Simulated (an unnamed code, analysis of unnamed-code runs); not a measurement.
# Charge state 0 of Se_Cl in Li2ZnCl4 (Fd-3m), part 2 of 2

Aim: the structure, spin and electronic states of Se_Cl in Li2ZnCl4 (Fd-3m) with charge 0. The model is a cell of 56 host atoms with 1 Cl taken out and 1 Se put in.

unnamed code; plane-wave PAW DFT, PBEsol; relaxation and single points of a defect supercell.

So far: Starting point; Relaxing the atoms, PBEsol.

### 2. Relaxing the atoms, PBEsol (continued)

Level of this step: plane-wave PAW DFT, PBEsol; relaxation of all atoms of a defect supercell; PAW set soft_1 (unnamed code).

The steps of the relaxation:

```
step  energy less that of the first step (eV)  largest force component (eV/Å)
   1                                   0.0000                          0.4873
   2                                  -0.3133                          0.2932
   3                                  -0.3845                          0.1165
   4                                  -0.4000                          0.1774
   5                                  -0.4108                          0.0415
   6                                  -0.4116                          0.0315
   7                                  -0.4127                          0.0048
```

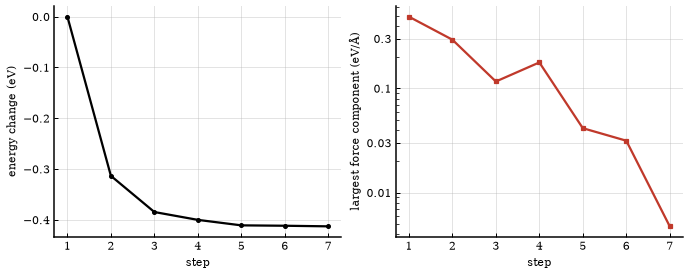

Energy and largest force along the relaxation.

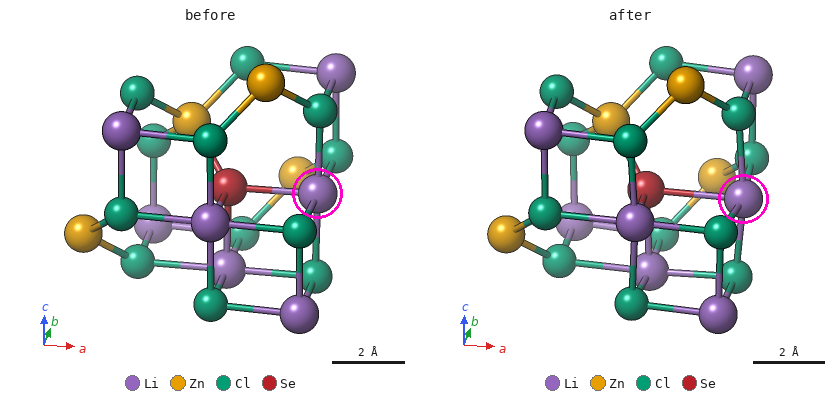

Before and after: the atoms that start within 5 Å of the centre. Li12, which moves most, is ringed if it is among them.

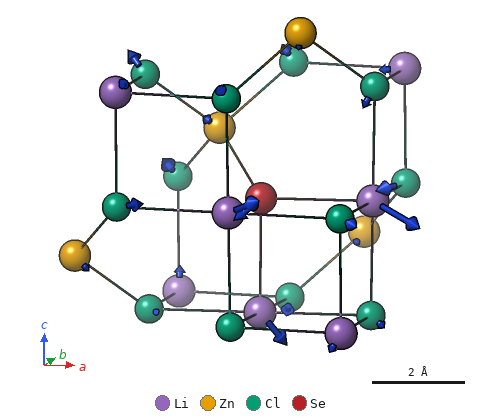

Displacements in the relaxation from the typed sites near the centre, exaggerated, the mean shift taken out; the longest in the cell stands for 0.26 Å.

The atoms that moved most (Å, from the sites as typed, ahead of the random displacement, the mean shift of all atoms taken out):

```csv
atom,dx,dy,dz,length
Li12,0.211,-0.129,-0.073,0.258
Li1,0.140,-0.117,0.064,0.194
Li6,0.072,0.057,-0.110,0.144
Cl44,-0.071,-0.086,-0.015,0.112
Cl50,-0.067,0.070,0.040,0.105
Se26,-0.072,-0.032,-0.062,0.100
Cl54,-0.063,0.040,0.063,0.098
Cl41,0.060,0.058,0.003,0.083
```

The largest force component ends at 0.0048 eV/Å, within the tolerance of 0.01 eV/Å. The energy fell by 0.41 eV, counted from the randomly displaced start.

Neighbours of Se26 at the end:

```csv
atom,distance (Å)
Zn22,2.336
Li6,2.577
Li1,2.620
Li12,2.808
Cl33,3.457
Cl41,3.464
Cl46,3.526
Cl56,3.567
Cl44,3.583
Cl51,3.623
```

### 3. Single point

This run also reports how far each state near the gap is spread, and the spin density at the nuclei.

Contents of q0_M1.point/input.yaml:

```yaml
crystal:
  checkpoint: "../q0_M1.relax_smeared.run"
  host: checkpoint
basis:
  ecutwfc: 420
  xc_grid: 2
hamiltonian:
  xc: pbesol
  pseudopotentials: { kind: paw, paw: { folder: soft_1 }, xc_functional: pbe }
kpoints:
  mp_grid: { grid: [1, 1, 1] }
magnetization:
  spin_polarized: true
  initial_magnetization: 1
  spin_locking: { lock_magnetization: hard }
scf:
  occupations: { method: fermi_dirac, width: 0.01 }
  max_iter: 100
output:
  forces: true
  eigenvalues: true
  charged_corrections:
    epsilon: 3.24
    static_epsilon: 8.04
    defect_position: [0.378372, 0.621628, 0.621628]
  eigenstates: { localisation: true }
  populations: true
  efg: {}
  band_densities: [{ bands: [v1, v1] }, { bands: [c1, c1] }]
  write_density: true
  write_potential: true
  volumetric_format: npy
  elf: true
checkpoint:
  read: "../q0_M1.relax_smeared.run"
  write: "../q0_M1.point.run"
  compress: false
  write_wavefunctions: false
  write_every: 100000
```

Command:

```bash
> dft run input.yaml --threads 4 --pin off --max-ram 7536MiB --backend cpu --events-out ev --progress --plain --runs-dir out
```

Numbers of over 12 decimals in the logs are rounded to 6 here.

What it wrote:

```text
[...]
crystal.checkpoint: the structure is that of <dir>, a `relax` run, at its step 7: its result, under pbesol at a charge of 0 e; 56 atoms read, 0 with a starting moment; crystal.structure_sha256 for this input is
[...]
Crystal: 56 atoms, lattice volume = 1071.315 Å³
Basis set: ecut = 420 eV, 20863 PW (Γ), exchange–correlation on 144×144×144 points (8 copies of the dense FFT grid, shifted against one another)
Bands: 245, of which v1, the nominal top of the filled ones, is band 189 counted from 1 (188 counted from 0)
Symmetry: 1 space group operations
[...]
k-points: 1
[...]
Stability of the state it starts from, as read at its close in the collinear treatment: not read negative (Ritz values of 1 − χ₀K, real part plus size of imaginary part, from 1.0 to 1.6, by its mixing steps under no symmetry); [...]
Starting moments: Σ|m| = 1 μB on 56 of 56 sites; this step starts from the density that it was given
[...]
SCF iter   1: F=—  HF=-67886.876744 eV  |F-HF|=—  |Δ(HF+E_count)|=         —  Δρ=6.21e-7 (↑6.14e-7 ↓6.21e-7)  dr2=2.00e-8  dr2_m=2.40e-10  M=1.000 μB ∫|m|=1.084 μB  β_m=0.30  ethr=1.67e-11  ⟨swp⟩=5.0  Hψ=1205  notcnv=0
[...]
SCF iter   2: F=-67886.876744 eV  HF=-67886.876744 eV  |F-HF|=4.45e-9  |Δ(HF+E_count)|=   2.52e-9  Δρ=4.57e-7 (↑4.43e-7 ↓4.57e-7)  dr2=1.14e-8  dr2_m=1.65e-10  M=1.000 μB ∫|m|=1.084 μB  ethr=5.30e-12  ⟨swp⟩=7.0  Hψ=2408  notcnv=0
SCF 1 converged in 2 iterations: F = -67886.876744 eV  dr2 = 1.14e-8
[...]
SCF converged after 2 iterations
[...]
Magnetization: 1.0000 μB (189.0000 up, 188.0000 down)
Absolute magnetization: 1.0757 μB (∫|ρ↑−ρ↓|, with the PAW one-centre terms)
[...]
Per-site moments (μB) at R_I (Å): [(0.00227339, 1.009067), (5.558265829995947e-5, 1.018542), (-1.1492354784302359e-6, 1.036898), [... 53 left out ...]
Free energy (F): -67886.876744 eV
[...]
Internal energy: -67886.876744 eV  (E = F + TS)
E sigma→0 (E₀):  -67886.876744 eV
Entropy (-TS):   -0.000000 eV (-0.000 meV/atom)
Fermi energy:    3.800505 (↑ 4.935252, ↓ 3.800505) eV
[...]
--- Forces (eV/Å), atoms counted from 1 ---
  atom   1  Li     0.00140791    -0.00231049     0.00068969
  atom   2  Li     0.00121747    -0.00021951     0.00151698
  [... 3 atoms left out ...]
  atom   6  Li    -0.00315614    -0.00002276     0.00287575
  [... 5 atoms left out ...]
  atom  12  Li    -0.00173745    -0.00028395     0.00312840
  [... 9 atoms left out ...]
  atom  22  Zn     0.00273131    -0.00206810    -0.00053940
  [... 3 atoms left out ...]
  atom  26  Se    -0.00390533     0.00261256    -0.00050242
  [... 6 atoms left out ...]
  atom  33  Cl     0.00064046     0.00330397     0.00325967
  [... 7 atoms left out ...]
  atom  41  Cl     0.00452738     0.00307144     0.00100776
  [... 2 atoms left out ...]
  atom  44  Cl    -0.00124470    -0.00261137    -0.00147669
  [... 3 atoms left out ...]
  atom  48  Cl     0.00098559     0.00089220    -0.00206630
  [... 7 atoms left out ...]
  atom  56  Cl     0.00089732     0.00316970    -0.00117158
  max |Σ_I F_I| component: 5.60e-5 eV/Å
--- PAW observables at the nuclei: V_zz in 10²¹ V/m², potentials from the cell's mean, atoms counted from 1 ---
  atom   1  Li V_zz =    -0.063170   η = 0.7475   by run symmetry: allowed
            electrostatic potential = -165.950148 V   contact ρ = 92.888018 e/Å³   contact ρ_s (e/Å³): all electrons +0.003631, valence +0.003569
  [... 8 lines on atoms farther from the defect left out ...]
  atom   6  Li V_zz =    -0.081705   η = 0.5922   by run symmetry: allowed
[...]
atom  12  Li V_zz =    +0.038056   η = 0.9626   by run symmetry: allowed
[...]
atom  22  Zn V_zz =    -3.523761   η = 0.3996   by run symmetry: allowed
[...]
atom  26  Se V_zz =   +54.792842   η = 0.6736   by run symmetry: allowed
[...]
atom  33  Cl V_zz =   +12.221813   η = 0.0108   by run symmetry: allowed
[...]
atom  41  Cl V_zz =   +11.337772   η = 0.2733   by run symmetry: allowed
[...]
atom  44  Cl V_zz =   +11.388379   η = 0.2151   by run symmetry: allowed
[...]
atom  48  Cl V_zz =   +11.776767   η = 0.0744   by run symmetry: allowed
[...]
atom  56  Cl V_zz =   +11.773261   η = 0.0852   by run symmetry: allowed
[...]
--- Band table (eV) ---
[...]
--- Löwdin populations: 56 sites ---
  site symbol       q [e]    m [muB]
     0     Li      2.3585    -0.0005
     1     Li      2.3497     0.0000
  [... 3 atoms left out ...]
     5     Li      2.3598    -0.0015
  [... 5 atoms left out ...]
    11     Li      2.3529     0.0044
  [... 9 atoms left out ...]
    21     Zn     10.6435    -0.0016
  [... 3 atoms left out ...]
    25     Se     16.6026     0.8410
  [... 6 atoms left out ...]
    32     Cl      7.5896     0.0117
  [... 7 atoms left out ...]
    40     Cl      7.5732     0.0399
  [... 2 atoms left out ...]
    43     Cl      7.5787     0.0310
  [... 3 atoms left out ...]
    47     Cl      7.5859     0.0170
  [... 7 atoms left out ...]
    55     Cl      7.5937     0.0060
  spilling = 0.006522 (of n_electrons = 377.000000)
--- Band densities, each state counted as filled ---
  window                                       electrons  max residual (eV)  cut levels
  bands: [v1, v1]                    1.000000 + 1.000000             3.1e-5           0
  bands: [c1, c1]                    1.000000 + 1.000000             1.3e-5           0
```

It took 29 s on 4 threads of Arm Neoverse N1, shared host; peak memory 1.7 GiB.

States next to the filling edge at the first k-point, on the run's own zero (eigenstates.tsv). The participation number counts the atoms that a state is spread over, of 56; bands count from 0.

| spin | band | energy (eV) | occupation | participation | largest share on | share |
| --- | --- | --- | --- | --- | --- | --- |
| down | 182 | 2.045 | 1.00 | 11.0 | Cl42 | 0.15 |
| down | 183 | 2.146 | 1.00 | 34.3 | Cl49 | 0.04 |
| down | 184 | 2.199 | 1.00 | 31.6 | Cl50 | 0.06 |
| down | 185 | 2.210 | 1.00 | 30.4 | Cl38 | 0.06 |
| down | 186 | 2.809 | 1.00 | 5.4 | Se26 | 0.38 |
| down | 187 | 3.643 | 1.00 | 2.2 | Se26 | 0.66 |
| down | 188 | 3.958 | 0.00 | 2.1 | Se26 | 0.69 |
| down | 189 | 6.464 | 0.00 | 26.0 | Zn19 | 0.08 |
| down | 190 | 6.609 | 0.00 | 24.9 | Zn24 | 0.09 |
| down | 191 | 8.164 | 0.00 | 8.8 | Zn18 | 0.26 |
| down | 192 | 8.191 | 0.00 | 9.0 | Zn17 | 0.28 |
| up | 183 | 2.126 | 1.00 | 33.3 | Se26 | 0.05 |
| up | 184 | 2.185 | 1.00 | 29.5 | Cl50 | 0.07 |
| up | 185 | 2.206 | 1.00 | 30.2 | Cl38 | 0.06 |
| up | 186 | 2.658 | 1.00 | 6.4 | Se26 | 0.34 |
| up | 187 | 2.931 | 1.00 | 2.8 | Se26 | 0.59 |
| up | 188 | 3.410 | 1.00 | 2.3 | Se26 | 0.65 |
| up | 189 | 6.460 | 0.00 | 27.0 | Zn19 | 0.08 |
| up | 190 | 6.599 | 0.00 | 25.8 | Zn24 | 0.09 |
| up | 191 | 8.158 | 0.00 | 8.7 | Zn18 | 0.27 |
| up | 192 | 8.189 | 0.00 | 9.5 | Zn17 | 0.26 |
| up | 193 | 8.199 | 0.00 | 8.1 | Zn20 | 0.29 |

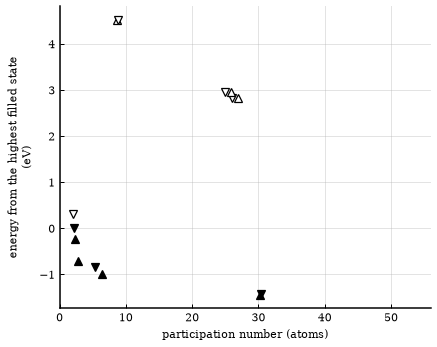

States next to the filling edge at the first k-point: energy against spread. Filled marks are occupied, open marks empty; triangles up and down are the spins.

Under PBEsol at the zone centre alone, the highest filled state is spin down, spread over 2 of 56 atoms, and the lowest empty one, 0.31 eV above it, is spin down, spread over 2 of 56 atoms.

Valence electrons by atom (Löwdin), nearest atoms first, with the excess over far atoms of the same element, which can also hold differences between inequivalent host sites (the log counts sites from 0):

| atom | distance from the centre (Å) | electrons | excess |
| --- | --- | --- | --- |
| Se26 | 0.10 | 16.603 | - |
| Zn22 | 2.32 | 10.644 | 0.037 |
| Li1 | 2.64 | 2.359 | 0.009 |
| Li6 | 2.64 | 2.360 | 0.010 |
| Li12 | 2.74 | 2.353 | 0.003 |
| Cl44 | 3.52 | 7.579 | -0.018 |
| Cl33 | 3.52 | 7.590 | -0.007 |
| Cl41 | 3.53 | 7.573 | -0.023 |

The largest moments in the atoms' spheres: Se26 0.39, Cl41 0.03, Cl44 0.03, Cl46 0.02, Cl48 0.01, Cl33 0.01 μB.

Contact couplings A = (2/3) μ0 ge μB gN μN ρs / (2S h), for each element's most abundant magnetic isotope:

| atom | isotope | distance from the centre (Å) | contact spin density (e/Å³) | A (MHz) |
| --- | --- | --- | --- | --- |
| Se26 | 77Se | 0.10 | -0.461 | -58.5 |
| Zn22 | 67Zn | 2.32 | -0.628 | -26.1 |
| Cl41 | 35Cl | 3.53 | 0.153 | 9.9 |
| Cl44 | 35Cl | 3.52 | 0.126 | 8.2 |
| Cl46 | 35Cl | 3.62 | 0.0671 | 4.4 |
| Cl48 | 35Cl | 3.57 | 0.0615 | 4.0 |
| Li12 | 7Li | 2.74 | 0.0150 | 3.8 |
| Cl33 | 35Cl | 3.52 | 0.0591 | 3.8 |
| Cl56 | 35Cl | 3.56 | 0.0263 | 1.7 |
| Cl34 | 35Cl | 3.77 | 0.0250 | 1.6 |

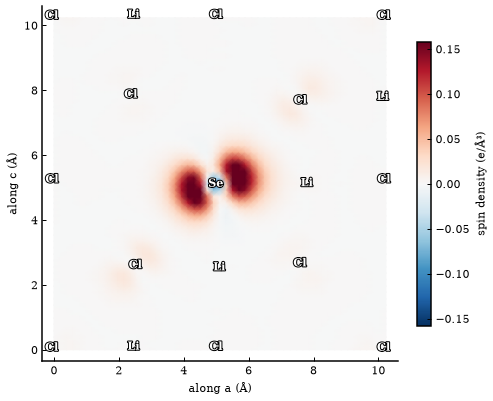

Spin density in the ac plane at fractional y = 0.622, through the centre, with atoms of Li and Se and Cl within 0.45 Å of it.

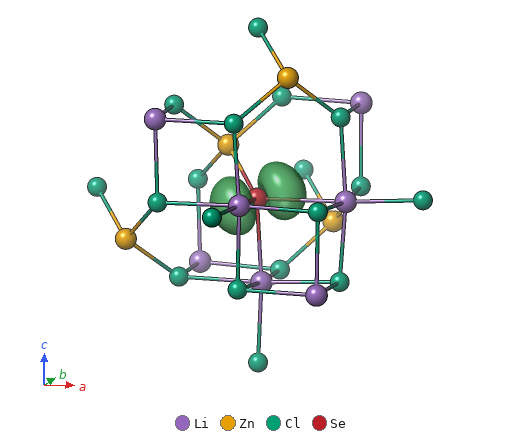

Surfaces of spin density = ±0.054 e/Å³, which hold about 50 % of the integral of its size. The two colours are the two signs. Atoms within 5.5 Å of the centre are drawn.

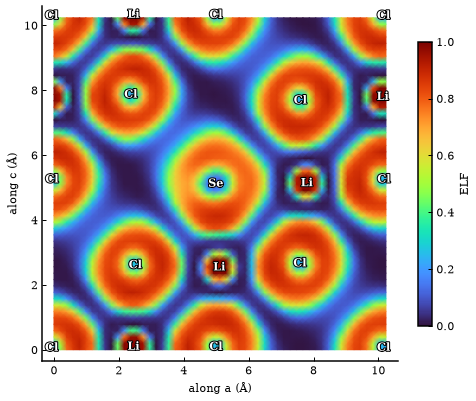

ELF in the ac plane at fractional y = 0.622, through the centre, with atoms of Li and Se and Cl within 0.45 Å of it. It is the smooth field of the valence electrons, not physical close to the nuclei.

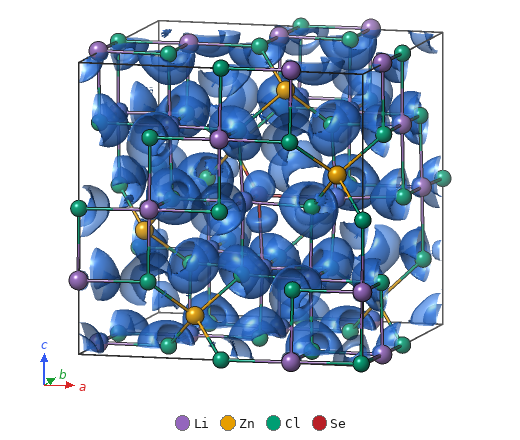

Surface of ELF = 0.85. Bonds to atoms that aren't drawn are left out.

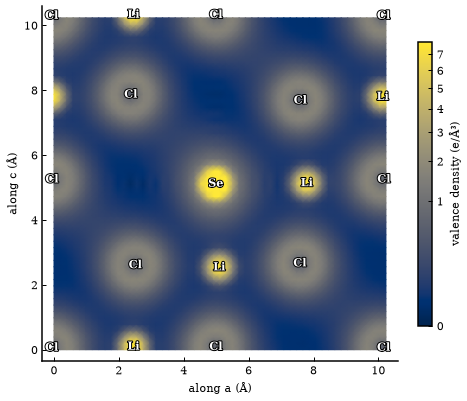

Valence density in the ac plane at fractional y = 0.622, through the centre, with atoms of Li and Se and Cl within 0.45 Å of it. It is the smooth field of the valence electrons, not physical close to the nuclei. The colour scale is stretched toward low values.

From the caveats of place-levels on the PBEsol run of this state at the zone centre alone, each cut to its opening words:

- charge 0 (1 μB): its only k-point is the zone centre, where a defect's energies can be off by tenths of an eV or more

### 4. Results

```
charge                                                                 : 0
total moment                                                           : 1.00 μB, locked in the input
energy gained in the first finished relaxation of this state as set up : 0.41 eV, from the randomly displaced start
largest displacement from the ideal sites                              : 0.26 Å
neighbours of Se26                                                     : Zn 2.34, Li 2.58, Li 2.62, Li 2.81, Cl 3.46, Cl 3.46 Å
move of Se26 off its site                                              : 0.10 Å
highest filled state at the first k-point                              : spin down, spread over 2 of 56 atoms
lowest empty state at the first k-point                                : 0.31 eV above it, spin down, spread over 2 of 56 atoms
largest contact hyperfine coupling                                     : -59 MHz (77Se, Se26)
```

**Reading.** At charge 0 the cell relaxes by 0.41 eV from its start (a figure that depends in part on that start) in its first finished relaxation; after the last one (PBEsol) atoms stand up to 0.26 Å from the ideal sites; at the first k-point the highest filled state is spread over 2 of 56 atoms and the lowest empty one lies 0.31 eV above it. place-levels (PBEsol) holds charge 0 at 1 μB, and puts (0/−1) at 2.10 eV above the valence top, with a gap of 4.19 eV. The energy fell by 0.413 eV from the randomly displaced start; against the sites as typed, Li12 ends farthest off, by 0.26 Å, once the mean shift is taken out. Limits: sampling at the zone centre alone can move energies of charged and open-shell states by tenths of an eV or more in cells of this size; PBEsol makes the gap too small and tends to spread out bound carriers.

[Logs are printed without paths, hosts, clocks, repeated set-up lines and the standing remarks that a program may print on its own settings, such as how far it seeks lower states.]

[Hosts, paths, dates, database ids (printed as entryN), source tags and the programs' standing remarks are cut or masked in the printed files.]

[A defect's name tells the site on which it was built; relaxed atoms can leave that site.]

[For some hosts the program warned that the k-mesh of the response run may be too coarse for force constants and the static dielectric constant; such warnings are not shown here.]
